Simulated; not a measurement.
# Infrared lines of Mg₂Ge

Mg₂Ge in the cubic space group Fm3̄m; a = 6.364 Å. Zone-centre modes computed with PBEsol from force constants that density-functional perturbation theory gave on 4 × 4 × 4 wavevectors (a plane-wave cutoff of 420 eV and 12 × 12 × 12 k-points), at the computed lattice constants. Each line is drawn with a width of 12 cm⁻¹, chosen for the plot; the lines are those of transverse modes, and the longitudinal ones of polar modes lie higher.

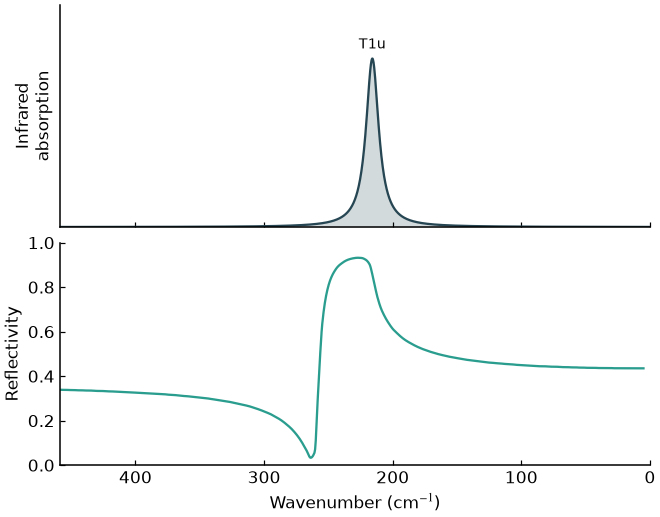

Of the 9 modes at the zone centre three are acoustic. The other 6 lie at two frequencies. Only the T1u mode at 215.8 cm⁻¹ shows in the infrared spectrum. More than 80 % of the light is reflected from about 215 to 250 cm⁻¹: the reststrahlen band. The reflectivity treats each mode as an oscillator whose damping is assumed to be 2 % of its frequency.

Cost of the run (DFPT phonons, PBEsol, Mg2Ge, 3 atoms, k-mesh 12×12×12, cutoff 420 eV, q-mesh 4×4×4): 8.6 min of wall time on 4 threads of Arm Neoverse V2, shared host.
